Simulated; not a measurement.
# Constant-energy maps of LuP(111)

A slab of LuP (space group Fm3̄m) with (111) faces, 6 atomic planes thick (a = 3.906 Å in the plane). Each panel shows, at one energy, how strongly the states near the surface fill the zone, whose edge is drawn. Calculated with the PBEsol functional (a plane-wave cutoff of 420 eV and 12 × 12 × 1 k-points). Energies count from the Fermi level. The layer is polar: the vacuum levels on its two sides differ by 2.2 eV, and that field shifts the states of one face against those of the other.

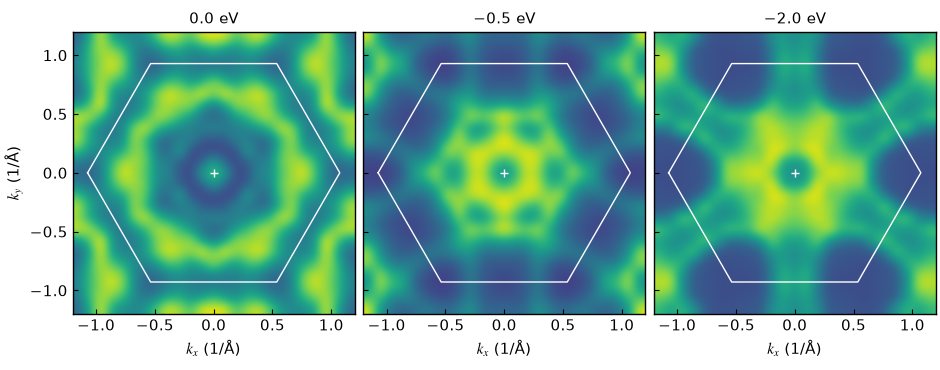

The weight is largest 0.7 1/Å from Γ for 0.0 eV, 0.3 1/Å from Γ for −0.5 eV and 0.2 1/Å from Γ for −2.0 eV.

The maps come from a grid 0.10 1/Å apart, with levels 200 meV wide and colours smoothed between the points, so contours are blurred, and faint weight can be the tail of states at nearby energies. In so thin a slab bulk bands come out as separate lines too, which shift with the thickness. Bright means much weight, and each panel has its own colour scale. Whether LuP takes this crystal structure at room conditions isn't tested here. Spin–orbit coupling is left out; it splits the Lu 4f level in two, over 1 eV apart. PBEsol also puts this level too high.

Measured cost of the runs behind these results (PBEsol, LuP, 6 atoms, k-mesh 12×12×1, cutoff 420 eV), all on 4 threads of Intel Xeon 6975P-C (Granite Rapids), shared host:

| run | wall time |
| --- | --- |
| SCF, states at listed k-points, fields at the nuclei and DOS | 15 s |
| SCF and states at listed k-points | 39 s |
